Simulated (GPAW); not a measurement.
Te2Mo, treated twice.

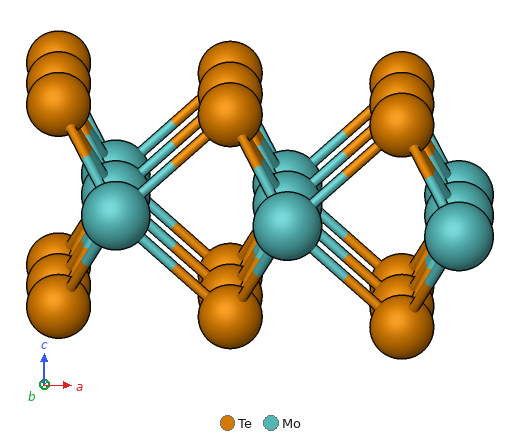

The structure (tellurium orange, molybdenum teal). 3×3×1 cells are drawn.

The cell holds 3 atoms: 2 Te and 1 Mo. Cell: a = 3.518 Å, b = 3.518 Å, c = 14.600 Å, α = 90.0°, β = 90.0°, γ = 120.0°. It derives from Te2Mo. Vacuum lies along c.

```xyz
3
Lattice="3.5182 0.0000 0.0000 -1.7591 3.0469 0.0000 0.0000 0.0000 14.6000" Properties=species:S:1:pos:R:3
Te    0.0000    2.0312    5.4974
Te    0.0000    2.0312    9.1026
Mo    1.7591    1.0156    7.3000
```

 Spin-orbit coupling is left out unless a run names it.

The first (GPAW, one-shot HSE06 on PBE, PAW, 12×12×1 mesh, static) moved the gap on the mesh from 1.13 eV to 1.59 eV.

Question: What gap does the second give (GPAW, G0W0 on PBE, PAW, 12×12×1 mesh, 118 bands, screening to 48 eV, full frequency, Hilbert transform)?

1.83 eV, that is +0.24 eV from the first. The hybrid holds a fixed share of exchange, while G0W0 computes the screening of this system.

These stock PAW sets were not made for GW; the filled d or f shell of Te lies in the frozen core, which bears on start and correction.

In the G0W0 run levels were corrected at 2 k points alone, so a gap called «on the mesh» is the least over those, and an edge elsewhere would be missed.

Measured cost of this study's runs, whether or not they are used above (GPAW, Te2Mo, 3 atoms, k-mesh 12×12×1, cutoff 450 eV), all on 4 MPI ranks of Arm Neoverse V1, shared host:

| run | level | bands | screening cutoff | frequencies | wall time |
| --- | --- | --- | --- | --- | --- |
| SCF | PBE | – | – | – | 11 s |
| states at fixed density | PBE | 264 | – | – | 3 min |
| G0W0 | PBE | 118 | 48 eV | full frequency | 6.5 min |
| hybrid levels | HSE06 on PBE | – | – | – | 6.4 s |

Each time is that of one step. Some steps read the files of earlier runs, which need not all be listed here.

[Paths, hosts, dates, memory and timing lines, banners, echoed tables and standing remarks are left out of the program output.]

[Logs are printed without paths, hosts, clocks, repeated set-up lines and the standing remarks that a program may print on its own settings, such as how far it seeks lower states.]

[Runs of the session that timed out or met a known fault of the program may be left out.]

[Hosts, paths, dates, database ids (printed as entryN), source tags and the programs' standing remarks are cut or masked in the printed files.]
